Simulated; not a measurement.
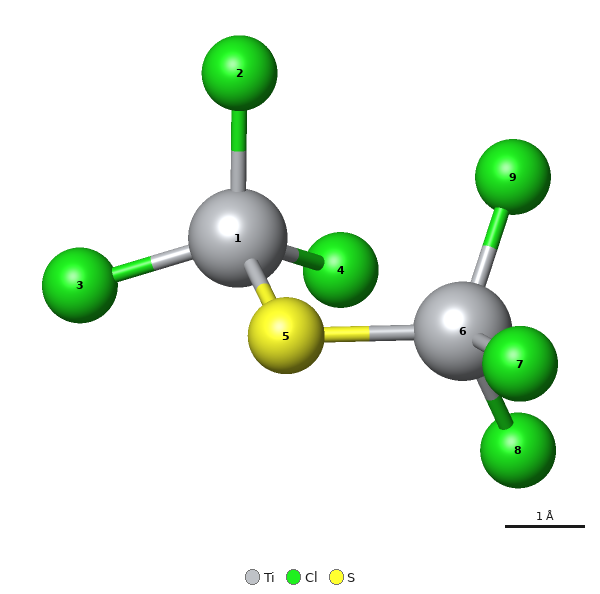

The structure as given in the input (ball-and-stick view, seen at a tilt; atoms are numbered from 1 in the order of the input). Sticks mark near contacts.

## Ti2SCl6: single-point calculation

The run: single-point calculation of Ti2SCl6 ([(Cl)3Ti]2S), multiplicity 3. Method and program: UKS HSE06/aug-cc-pVDZ.

The geometry comes from this level: r2SCAN-D4/def2-SVP. Figures and captions count atoms from 1; the log counts them from 0 in places.

## Input file
```yaml
crystal:
  periodic: [false, false, false]
  atoms:
    - {symbol: Ti, position_ang: [-0.893770, -1.341894, 0.712601]}
    - {symbol: Cl, position_ang: [-0.318247, -1.170282, 2.796643]}
    - {symbol: Cl, position_ang: [-1.624772, -3.341910, 0.325947]}
    - {symbol: Cl, position_ang: [-2.417748, 0.119632, 0.202298]}
    - {symbol: S, position_ang: [0.906742, -1.069478, -0.631910]}
    - {symbol: Ti, position_ang: [1.027639, 1.184133, -0.805873]}
    - {symbol: Cl, position_ang: [3.078309, 1.628444, -1.336242]}
    - {symbol: Cl, position_ang: [-0.296688, 1.897118, -2.368464]}
    - {symbol: Cl, position_ang: [0.538544, 2.094246, 1.105009]}
basis:
  gaussian: {orbitals: aug-cc-pVDZ}
magnetization: {spin_polarized: true, initial_magnetization: 2}
hamiltonian: {xc: {name: HSE06}}
scf: {omitted_lower_state_checks: [starts]}
output: {forces: true}
```

Run as:
```bash
dft run in.yaml --threads 4 --pin off --events-out ev --progress --plain --max-ram 8704MiB
```

## The program's output
```
Functional definition: HSE06
  name "HSE06"
  cite "Heyd, Scuseria & Ernzerhof, J. Chem. Phys. 118, 8207 (2003) doi:10.1063/1.1564060"
  cite "Krukau, Vydrov, Izmaylov & Scuseria, J. Chem. Phys. 125, 224106 (2006) doi:10.1063/1.2404663"
  cite "Heyd & Scuseria, J. Chem. Phys. 120, 7274 (2004) doi:10.1063/1.1668634"
  cite "Ernzerhof & Perdew, J. Chem. Phys. 109, 3313 (1998) doi:10.1063/1.476928"
  cite "Perdew, Burke & Ernzerhof, Phys. Rev. Lett. 77, 3865 (1996) doi:10.1103/PhysRevLett.77.3865"
  parent pbe
  parameter a = 0.25
  parameter omega = 0.11/bohr
  # The whole range is PBE's own exchange, as in plane waves. The composition of these papers is wPBEh.
  exchange = pbe_x - a*pbe_x_sr(omega) + a*exact_x_sr(omega)
  correlation = pbe_c
these checks for a lower state are left out or cut short: starts
3096 factors; integrals over basis functions are off by at most 3.1e-4 eV
257 factors; integrals over basis functions are off by at most 1.4e-6 eV
mean field evaluation 1: about -132170.5580 eV, gradient 2.6e1 eV
mean field evaluation 2: about -132158.4146 eV, gradient 5.4e1 eV
mean field evaluation 4: about -132173.8123 eV, gradient 3.7e0 eV
mean field evaluation 8: about -132173.8903 eV, gradient 5.9e-1 eV
mean field evaluation 16: about -132173.9304 eV, gradient 1.7e-2 eV
mean field evaluation 32: about -132173.9306 eV, gradient 4.5e-4 eV
mean field -132173.93055451 eV, -4857.3023571705 hartree, gradient 1.7e-7 eV, S^2 2.017890; 0 other end points of the search recorded, 0 dependent functions left out
the calculation of the forces begins
reference -132173.93068991 eV, -4857.3023621463 hartree; 82, 80 occupied and 225, 227 virtual orbitals, 3096 factors
Total energy: -132173.93068991 eV, -4857.3023621463 hartree
Atom 0 at    -0.893770    -1.341894     0.712601 Å, force    -1.124414     0.156528     1.119413 eV/Å
Atom 1 at    -0.318247    -1.170282     2.796643 Å, force     0.307186    -0.033466     0.238584 eV/Å
Atom 2 at    -1.624772    -3.341910     0.325947 Å, force    -0.125875    -0.453233    -0.216401 eV/Å
Atom 3 at    -2.417748     0.119632     0.202298 Å, force    -0.347451     0.228295    -0.271003 eV/Å
Atom 4 at     0.906742    -1.069478    -0.631910 Å, force     1.235629    -1.457970    -0.861235 eV/Å
Atom 5 at     1.027639     1.184133    -0.805873 Å, force    -0.327693     1.556621    -0.108067 eV/Å
Atom 6 at     3.078309     1.628444    -1.336242 Å, force     0.515268    -0.005598    -0.053978 eV/Å
Atom 7 at    -0.296688     1.897118    -2.368464 Å, force    -0.181990    -0.114632    -0.326061 eV/Å
Atom 8 at     0.538544     2.094246     1.105009 Å, force     0.049341     0.123455     0.478747 eV/Å
Dipole moment:     0.180379    -0.212944    -0.125842 e Å
Checks for a lower state left out: starts
```

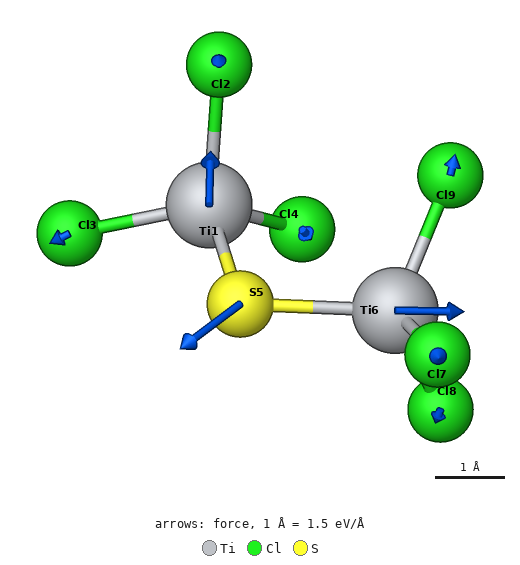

Forces on the atoms as blue arrows (ball-and-stick view, seen at a tilt; atoms are numbered from 1 in the order of the input). The largest act on S5 (2.10 eV/Å); Ti1, Ti6 (1.59 eV/Å). The geometry is not a stationary point of this energy.

## Key numbers

| quantity | value |
| --- | --- |
| outcome | converged |
| total energy | −132173.9307 eV |
| ⟨S²⟩ | 2.018 |
| SCF solution under orbital rotations | stable |
| largest force (length of the vector) | 2.096 eV/Å |
| dipole moment | 1.47 D |
| hardware | 4 threads of Intel Xeon, 11 GiB of memory available, shared host |
| wall time | 96 s (CPU time 6.2 min) |
| peak memory | 3.3 GiB |
